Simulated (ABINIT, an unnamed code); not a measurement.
# AlAs (F-43m): third-order response, part 2 of 3

Aim: Raman and infrared lines of AlAs (F-43m).

ABINIT 10.8.3; DFT LDA, scalar-relativistic, plane waves, PseudoDojo norm-conserving pseudopotentials.

So far. Step 3 (Ground state): The cell stands at -11 GPa: the relaxation ran with a smoothed cutoff, and the difference is a stress of the finite basis. A stress of this size shows a cutoff too low for these files. The relaxed cell has a = 5.627 Å (conventional setting).

**6. Zone-centre analysis**

anaddb reads the merged derivatives, imposes the acoustic sum rule and charge neutrality, and adds the LO-TO term along chosen directions.

anaddb.abi

```
ddb_filepath "gamma_DDB"
output_file "anaddb.abo"
outdata_prefix "anaddb"
asr 1
chneut 1
enunit 2
eivec 1
nph1l 1
qph1l 0.0 0.0 0.0 1.0
dieflag 1
nph2l 3
qph2l 
    1.0 0.0 0.0 0.0
    0.0 0.0 1.0 0.0
    1.0 1.0 1.0 0.0
nlflag 1
ramansr 1
alphon 1
prtmbm 1
```

mrgddb.in

```
gamma_DDB
merged
3
dfpt_gammao_DS2_DDB
dfpt_gammao_DS3_DDB
gso_DDB
```

Started as:

```
$ mrgddb < mrgddb.in > mrgddb.log
$ OMP_NUM_THREADS=1 anaddb anaddb.abi > anaddb.log
```

anaddb.abo, the main output file:

```text
[banners, grids, parts of the stress and lines that vanish by symmetry left out]
-outvars_anaddb: echo values of input variables ----------------------

 Flags :
[...]
Dielectric Tensor and Effective Charges
[...]
Effective charge tensors after
[...]
1          1       -0.000000001       -0.000000000       -0.000000000
[...]
1          2        0.000000001       -0.000000001       -0.111643335
[...]
1          3       -0.000000001       -0.111643335       -0.000000001
[...]
2          1        0.000000001        0.000000000        0.000000000
[...]
2          2       -0.000000001        0.000000001        0.111643335
[...]
2          3        0.000000001        0.111643335        0.000000001
[...]
Phonon wavevector (reduced coordinates) :  0.00000  0.00000  0.00000
 Phonon energies in Hartree :
[...]
Phonon energies in meV     :
-  0.000000E+00  0.000000E+00  0.000000E+00  4.443691E+01  4.443691E+01
-  4.443691E+01
 Phonon frequencies in cm-1    :
-  0.000000E+00  0.000000E+00  0.000000E+00  3.584078E+02  3.584078E+02
-  3.584078E+02
 Phonon frequencies in Thz     :
-  0.000000E+00  0.000000E+00  0.000000E+00  1.074480E+01  1.074480E+01
-  1.074480E+01
 Phonon energies in Kelvin  :
-  0.000000E+00  0.000000E+00  0.000000E+00  5.156689E+02  5.156689E+02
-  5.156689E+02
[...]
-  1  0.00000000E+00  0.00000000E+00  2.32020415E-03
-     0.00000000E+00  0.00000000E+00  0.00000000E+00
-  2  0.00000000E+00  0.00000000E+00  2.32020408E-03
-     0.00000000E+00  0.00000000E+00  0.00000000E+00
[...]
-  1  0.00000000E+00  2.32020415E-03  0.00000000E+00
-     0.00000000E+00  0.00000000E+00  0.00000000E+00
-  2  0.00000000E+00  2.32020408E-03  0.00000000E+00
-     0.00000000E+00  0.00000000E+00  0.00000000E+00
[...]
-  1  2.32020415E-03  0.00000000E+00  0.00000000E+00
-     0.00000000E+00  0.00000000E+00  0.00000000E+00
-  2  2.32020408E-03  0.00000000E+00  0.00000000E+00
-     0.00000000E+00  0.00000000E+00  0.00000000E+00
[...]
-  1  0.00000000E+00  0.00000000E+00  3.86630686E-03
-     0.00000000E+00  0.00000000E+00  0.00000000E+00
-  2  0.00000000E+00  0.00000000E+00 -1.39237451E-03
-     0.00000000E+00  0.00000000E+00  0.00000000E+00
[...]
-  1  0.00000000E+00 -3.86630686E-03  0.00000000E+00
-     0.00000000E+00  0.00000000E+00  0.00000000E+00
-  2  0.00000000E+00  1.39237451E-03  0.00000000E+00
-     0.00000000E+00  0.00000000E+00  0.00000000E+00
[...]
-  1  3.86630686E-03  0.00000000E+00  0.00000000E+00
-     0.00000000E+00  0.00000000E+00  0.00000000E+00
-  2 -1.39237451E-03  0.00000000E+00  0.00000000E+00
-     0.00000000E+00  0.00000000E+00  0.00000000E+00
[...]
-     1          0.000000    -0.000000     0.000000     0.000000
-     2         -0.000000     0.000000    -0.000000     0.000000
-     3          0.000000     0.000000    -0.000000     0.000000
-     4          0.000000    -0.000000     2.760503     2.760503
-     5          0.000000    -2.760503    -0.000000     2.760503
-     6          2.760503    -0.000000    -0.000000     2.760503
[...]
-   1     Real    0.0000E+00  0.0000E+00  0.0000E+00  0.0000E+00  0.0000E+00  0.0000E+00  0.0000E+00
[...]
-   2     Real    0.0000E+00  0.0000E+00  0.0000E+00  0.0000E+00  0.0000E+00  0.0000E+00  0.0000E+00
[...]
-   3     Real    0.0000E+00  0.0000E+00  0.0000E+00  0.0000E+00  0.0000E+00  0.0000E+00  0.0000E+00
[...]
-   4     Real    0.0000E+00  0.0000E+00  1.2869E-04  0.0000E+00  0.0000E+00  0.0000E+00  1.2869E-04
[...]
-   5     Real    0.0000E+00  1.2869E-04  0.0000E+00  0.0000E+00  0.0000E+00  0.0000E+00  1.2869E-04
[...]
-   6     Real    1.2869E-04  0.0000E+00  0.0000E+00  0.0000E+00  0.0000E+00  0.0000E+00  1.2869E-04
[...]
-        -0.000000000      -0.000000000      -0.000000000
-        -0.000000000       0.000000000      -0.000000000
[...]
Phonon at Gamma, with non-analyticity in the
[...]
Phonon energies in Hartree :
[...]
Phonon energies in meV     :
-  0.000000E+00  0.000000E+00  0.000000E+00  4.443691E+01  4.443691E+01
-  4.873523E+01
 Phonon frequencies in cm-1    :
-  0.000000E+00  0.000000E+00  0.000000E+00  3.584078E+02  3.584078E+02
-  3.930762E+02
 Phonon frequencies in Thz     :
-  0.000000E+00  0.000000E+00  0.000000E+00  1.074480E+01  1.074480E+01
-  1.178413E+01
 Phonon energies in Kelvin  :
-  0.000000E+00  0.000000E+00  0.000000E+00  5.156689E+02  5.156689E+02
-  5.655489E+02
[...]
-  1  0.00000000E+00  0.00000000E+00  2.32020415E-03
[...]
-  2  0.00000000E+00  0.00000000E+00  2.32020408E-03
[...]
Phonon at Gamma, with non-analyticity in the
[...]
Phonon energies in Hartree :
[...]
Phonon energies in meV     :
-  0.000000E+00  0.000000E+00  0.000000E+00  4.443691E+01  4.443691E+01
-  4.873523E+01
 Phonon frequencies in cm-1    :
-  0.000000E+00  0.000000E+00  0.000000E+00  3.584078E+02  3.584078E+02
-  3.930762E+02
 Phonon frequencies in Thz     :
-  0.000000E+00  0.000000E+00  0.000000E+00  1.074480E+01  1.074480E+01
-  1.178413E+01
 Phonon energies in Kelvin  :
-  0.000000E+00  0.000000E+00  0.000000E+00  5.156689E+02  5.156689E+02
-  5.655489E+02
[...]
Phonon at Gamma, with non-analyticity in the
[...]
Phonon energies in Hartree :
[...]
Phonon energies in meV     :
-  0.000000E+00  0.000000E+00  0.000000E+00  4.443691E+01  4.443691E+01
-  4.873523E+01
 Phonon frequencies in cm-1    :
-  0.000000E+00  0.000000E+00  0.000000E+00  3.584078E+02  3.584078E+02
-  3.930762E+02
 Phonon frequencies in Thz     :
-  0.000000E+00  0.000000E+00  0.000000E+00  1.074480E+01  1.074480E+01
-  1.178413E+01
 Phonon energies in Kelvin  :
-  0.000000E+00  0.000000E+00  0.000000E+00  5.156689E+02  5.156689E+02
-  5.655489E+02
[...]
-  1  0.00000000E+00  2.32020413E-03  2.45671894E-07
[...]
-  2  0.00000000E+00  2.32020407E-03  2.45675880E-07
[...]
-  1  2.32020415E-03  0.00000000E+00  0.00000000E+00
[...]
-  2  2.32020408E-03  0.00000000E+00  0.00000000E+00
[...]
-  1  5.69006470E-04  2.40461150E-03 -2.97361797E-03
[...]
-  2 -2.04916510E-04 -8.65973628E-04  1.07089014E-03
[...]
-  1  3.10512224E-03 -2.04533518E-03 -1.05978706E-03
[...]
-  2 -1.11824882E-03  7.36587311E-04  3.81661505E-04
[...]
-        -0.000000000       0.000000000      -0.000000000
-        -0.000000000      -0.000000000       0.000000000
[...]
-         0.000000000       0.007827633      -0.006329803
-         0.007827633      -0.000000000      -0.001497830
-        -0.006329803      -0.001497830       0.000000000
[...]
-        -0.000000000       0.002789741       0.005384058
-         0.002789741       0.000000000      -0.008173799
-         0.005384058      -0.008173799       0.000000000
[...]
Direction                     Dielectric constant
[...]
0.00000   0.00000   1.00000     11.96713364
   1.00000   1.00000   1.00000     11.96713364
-
```

Numbers from this step:

```yaml
mean_static_dielectric_constant: 11.97
highest_mode_moved_by_the_lo_to_term: 393.1 cm⁻¹
```

No LO-TO term; unit eigenvectors of the mass-weighted matrix, from anaddb's displacements. Modes at Γ, with each element's share of the kinetic energy:

| mode | frequency (cm⁻¹) | symmetry | Al % | As % |
| --- | --- | --- | --- | --- |
| 1 | 0.0 | acoustic | 26 | 74 |
| 2 | 0.0 | acoustic | 26 | 74 |
| 3 | 0.0 | acoustic | 26 | 74 |
| 4 | 358.4 | T2 | 74 | 26 |
| 5 | 358.4 | T2 | 74 | 26 |
| 6 | 358.4 | T2 | 74 | 26 |

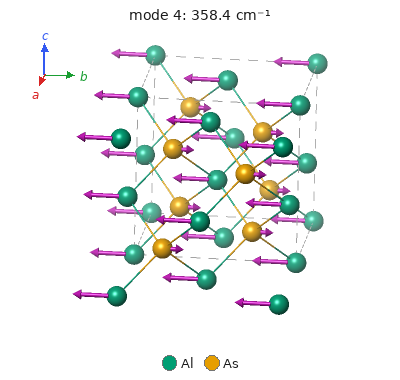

Displacement patterns of mode 4 at Γ; arrows are exaggerated. Bonds to atoms that aren't drawn are left out. 2×1×1 conventional cells are drawn. Some periodic images of atoms are drawn too.

Trace of the oscillator strength, degenerate modes summed. Lines of the infrared spectrum (strongest = 100):

| position (cm⁻¹) | lines merged | IR intensity, relative |
| --- | --- | --- |
| 358 | 3 | 100 |

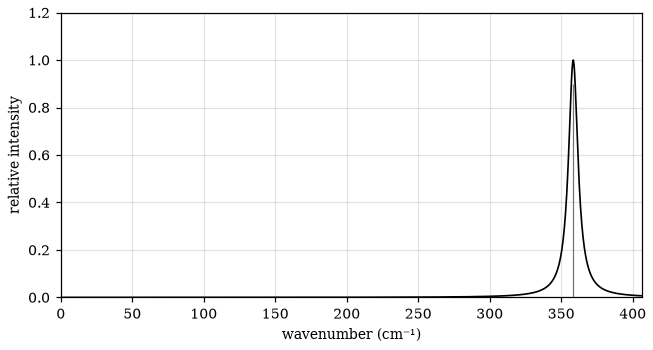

The infrared spectrum, broadened with Lorentzians of width 8 cm⁻¹; bars mark the lines.

From anaddb's Raman susceptibilities, degenerate modes summed; transverse modes, the longitudinal lines of polar modes are not listed. Raman lines, with heights relative to the strongest:

| position (cm⁻¹) | lines merged | Raman activity (Å⁴/amu), powder, relative |
| --- | --- | --- |
| 358 | 3 | 100 |

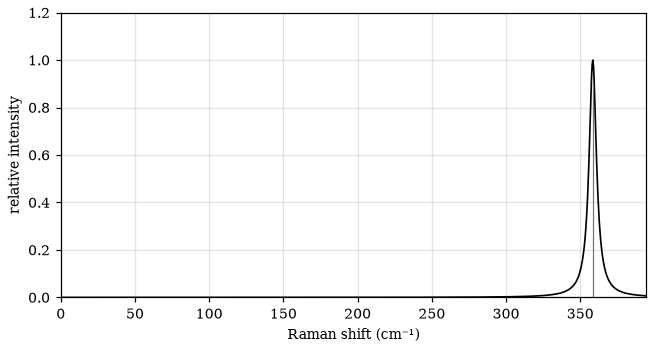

The Raman spectrum, broadened with Lorentzians of width 6 cm⁻¹; bars mark the lines.

Static dielectric tensor (ions relaxed, fixed cell):

```
11.97  0.00  0.00
 0.00 11.97  0.00
 0.00  0.00 11.97
```

Non-linear optical d (pm/V). Tensor:

| field along | xx | yy | zz | yz | xz | xy |
| --- | --- | --- | --- | --- | --- | --- |
| x | 0 | 0 | 0 | 34.22 | 0 | 0 |
| y | 0 | 0 | 0 | 0 | 34.22 | 0 |
| z | 0 | 0 | 0 | 0 | 0 | 34.22 |

Before neutrality was imposed the Born charges missed it by 0.081 e, so ε₀, the LO modes and the intensities above are not converged in mesh or cutoff.

**7. Sum rules set otherwise (asr 0)**

Without the rule the raw error of the acoustic modes shows.

anaddb.abi, as its differences from that of step 6:

```diff
@@ -3,4 +3,4 @@
 outdata_prefix "anaddb"
-asr 1
-chneut 1
+asr 0
+chneut 0
 enunit 2
```

mrgddb.in is that of step 6.

anaddb.abo, the main output file:

```text
[banners, grids, parts of the stress and lines that vanish by symmetry left out]
-outvars_anaddb: echo values of input variables ----------------------

 Flags :
[...]
Dielectric Tensor and Effective Charges
[...]
Effective charge tensors after
[...]
1          1       -0.000000001       -0.000000000       -0.000000000
[...]
1          2        0.000000001       -0.000000001       -0.111643335
[...]
1          3       -0.000000001       -0.111643335       -0.000000001
[...]
2          1        0.000000001        0.000000000        0.000000000
[...]
2          2       -0.000000001        0.000000001        0.111643335
[...]
2          3        0.000000001        0.111643335        0.000000001
[...]
Phonon wavevector (reduced coordinates) :  0.00000  0.00000  0.00000
 Phonon energies in Hartree :
[...]
Phonon energies in meV     :
-  1.780901E-01  1.780901E-01  1.780902E-01  4.443703E+01  4.443703E+01
-  4.443703E+01
 Phonon frequencies in cm-1    :
-  1.436394E+00  1.436394E+00  1.436394E+00  3.584089E+02  3.584089E+02
-  3.584089E+02
 Phonon frequencies in Thz     :
-  4.306200E-02  4.306200E-02  4.306201E-02  1.074483E+01  1.074483E+01
-  1.074483E+01
 Phonon energies in Kelvin  :
-  2.066650E+00  2.066650E+00  2.066650E+00  5.156704E+02  5.156704E+02
-  5.156704E+02
[...]
-  1  0.00000000E+00  4.69306171E-07  2.32024144E-03
-     0.00000000E+00  0.00000000E+00  0.00000000E+00
-  2  0.00000000E+00  4.69295885E-07  2.32019058E-03
-     0.00000000E+00  0.00000000E+00  0.00000000E+00
[...]
-  1  0.00000000E+00  2.32024144E-03 -4.69306471E-07
-     0.00000000E+00  0.00000000E+00  0.00000000E+00
-  2  0.00000000E+00  2.32019058E-03 -4.69296185E-07
-     0.00000000E+00  0.00000000E+00  0.00000000E+00
[...]
-  1  2.32024148E-03  0.00000000E+00  0.00000000E+00
-     0.00000000E+00  0.00000000E+00  0.00000000E+00
-  2  2.32019063E-03  0.00000000E+00  0.00000000E+00
-     0.00000000E+00  0.00000000E+00  0.00000000E+00
[...]
-  1  0.00000000E+00  2.27927726E-07  3.86628444E-03
-     0.00000000E+00  0.00000000E+00  0.00000000E+00
-  2  0.00000000E+00  0.00000000E+00 -1.39239692E-03
-     0.00000000E+00  0.00000000E+00  0.00000000E+00
[...]
-  1  3.14317858E-07  3.86628443E-03 -2.27935584E-07
-     0.00000000E+00  0.00000000E+00  0.00000000E+00
-  2 -1.13197884E-07 -1.39239691E-03  0.00000000E+00
-     0.00000000E+00  0.00000000E+00  0.00000000E+00
[...]
-  1  3.86628444E-03 -3.14323557E-07  0.00000000E+00
-     0.00000000E+00  0.00000000E+00  0.00000000E+00
-  2 -1.39239691E-03  1.13199936E-07  0.00000000E+00
-     0.00000000E+00  0.00000000E+00  0.00000000E+00
[...]
-     1          0.000000    -0.000000    -0.057465     0.057465
-     2         -0.000000    -0.057465     0.000000     0.057465
-     3         -0.057465    -0.000000     0.000000     0.057465
-     4         -0.000000    -0.000000     2.736036     2.736036
-     5          0.000000     2.736036     0.000000     2.736036
-     6          2.736036    -0.000000     0.000000     2.736036
[...]
-   1     Real    0.0000E+00  0.0000E+00  3.5555E-08  0.0000E+00  0.0000E+00  0.0000E+00  3.5555E-08
[...]
-   2     Real    0.0000E+00  3.5555E-08  0.0000E+00  0.0000E+00  0.0000E+00  0.0000E+00  3.5555E-08
[...]
-   3     Real    3.5555E-08  0.0000E+00  0.0000E+00  0.0000E+00  0.0000E+00  0.0000E+00  3.5555E-08
[...]
-   4     Real    0.0000E+00  0.0000E+00  1.2641E-04  0.0000E+00  0.0000E+00  0.0000E+00  1.2641E-04
[...]
-   5     Real    0.0000E+00  1.2641E-04  0.0000E+00  0.0000E+00  0.0000E+00  0.0000E+00  1.2641E-04
[...]
-   6     Real    1.2641E-04  0.0000E+00  0.0000E+00  0.0000E+00  0.0000E+00  0.0000E+00  1.2641E-04
[...]
-        -0.000000000      -0.000000098      -0.000000000
-        -0.000000098      -0.000000000      -0.000000000
[...]
Phonon at Gamma, with non-analyticity in the
[...]
Phonon energies in Hartree :
[...]
Phonon energies in meV     :
-  1.780901E-01  1.780901E-01  3.521131E-01  4.443703E+01  4.443703E+01
-  4.866295E+01
 Phonon frequencies in cm-1    :
-  1.436394E+00  1.436394E+00  2.839983E+00  3.584089E+02  3.584089E+02
-  3.924931E+02
 Phonon frequencies in Thz     :
-  4.306200E-02  4.306200E-02  8.514056E-02  1.074483E+01  1.074483E+01
-  1.176665E+01
 Phonon energies in Kelvin  :
-  2.066650E+00  2.066650E+00  4.086102E+00  5.156704E+02  5.156704E+02
-  5.647101E+02
[...]
-  1  0.00000000E+00  4.68939731E-07  2.32024144E-03
[...]
-  2  0.00000000E+00  4.68929453E-07  2.32019058E-03
[...]
Phonon at Gamma, with non-analyticity in the
[...]
Phonon energies in Hartree :
[...]
Phonon energies in meV     :
-  1.780901E-01  1.780902E-01  3.521131E-01  4.443703E+01  4.443703E+01
-  4.866295E+01
 Phonon frequencies in cm-1    :
-  1.436394E+00  1.436394E+00  2.839983E+00  3.584089E+02  3.584089E+02
-  3.924931E+02
 Phonon frequencies in Thz     :
-  4.306200E-02  4.306201E-02  8.514056E-02  1.074483E+01  1.074483E+01
-  1.176665E+01
 Phonon energies in Kelvin  :
-  2.066650E+00  2.066650E+00  4.086102E+00  5.156704E+02  5.156704E+02
-  5.647101E+02
[...]
Phonon at Gamma, with non-analyticity in the
[...]
Phonon energies in Hartree :
[...]
Phonon energies in meV     :
-  1.780901E-01  1.780901E-01  3.521131E-01  4.443703E+01  4.443703E+01
-  4.866295E+01
 Phonon frequencies in cm-1    :
-  1.436394E+00  1.436394E+00  2.839983E+00  3.584089E+02  3.584089E+02
-  3.924931E+02
 Phonon frequencies in Thz     :
-  4.306200E-02  4.306201E-02  8.514056E-02  1.074483E+01  1.074483E+01
-  1.176665E+01
 Phonon energies in Kelvin  :
-  2.066650E+00  2.066650E+00  4.086102E+00  5.156704E+02  5.156704E+02
-  5.647101E+02
[...]
-  1  2.29275209E-04  1.51396145E-03 -1.74323669E-03
[...]
-  2  2.29270184E-04  1.51392827E-03 -1.74319848E-03
[...]
-  1  1.88054419E-03 -1.13883031E-03 -7.41713977E-04
[...]
-  2  1.88050297E-03 -1.13880535E-03 -7.41697720E-04
[...]
-  1  5.69033566E-04  2.40457755E-03 -2.97361111E-03
[...]
-  2 -2.04930753E-04 -8.65980353E-04  1.07091111E-03
[...]
-  1  3.10509867E-03 -2.04534686E-03 -1.05975181E-03
[...]
-  2 -1.11826481E-03  7.36607641E-04  3.81657164E-04
[...]
-         0.000000031       0.000000000      -0.000000080
-         0.000000048      -0.000000080       0.000000000
[...]
-         0.000000000       0.007827660      -0.006329750
-         0.007827660      -0.000000000      -0.001497910
-        -0.006329750      -0.001497910       0.000000000
[...]
-        -0.000000000       0.002789664       0.005384120
-         0.002789664       0.000000000      -0.008173785
-         0.005384120      -0.008173785       0.000000000
[...]
Direction                     Dielectric constant
[...]
0.00000   0.00000   1.00000     11.93159026
   1.00000   1.00000   1.00000     11.93159026
-
```

Read from the output:

* mean static dielectric constant: 11.93

Zone-centre frequencies as printed; negative means imaginary. Modes:

| mode | frequency (cm⁻¹) |
| --- | --- |
| 1 | 1.44 |
| 2 | 1.44 |
| 3 | 1.44 |
| 4 | 358.4 |
| 5 | 358.4 |
| 6 | 358.4 |

(Continued in part 3 of 3.)

[Host names and launcher messages were left out of these logs when they were recorded.]

[Logs are printed without paths, hosts, clocks, repeated set-up lines and the standing remarks that a program may print on its own settings, such as how far it seeks lower states.]

[Hosts, paths, dates, database ids (printed as entryN), source tags and the programs' standing remarks are cut or masked in the printed files.]
